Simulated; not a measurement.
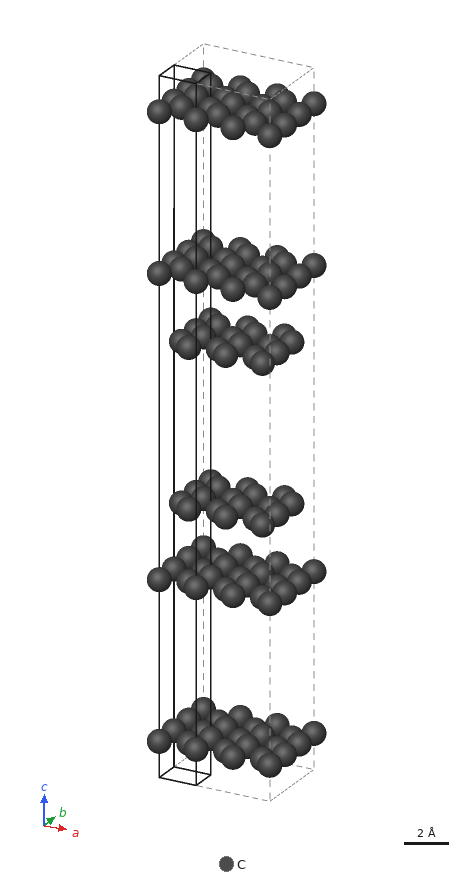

An orthographic spheres-only view of the structure, slightly off an axis. The picture spans 3×3×1 cells, one conventional unit cell being drawn with solid lines. Cell: a = 2.456 Å, b = 2.456 Å, c = 33.191 Å, α = 90.00°, β = 90.00°, γ = 120.00°.

State composition, symmetry and coordination.

The element is carbon. The atoms follow space group R-3m (No. 166); the Bravais lattice is rhombohedral (trigonal R). The cell holds twelve atoms. C bonds to three C in a trigonal planar arrangement at about 1.4 Å.

The initial geometry was a structure listed in the Materials Project. Earlier steps of the study may have refined or changed the cell and positions. It was set up as input for a calculation with the program.

The run behind this (4 atoms in its input) lasted 4.7 s of wall time on one thread (processor not recorded). The program was a development build.
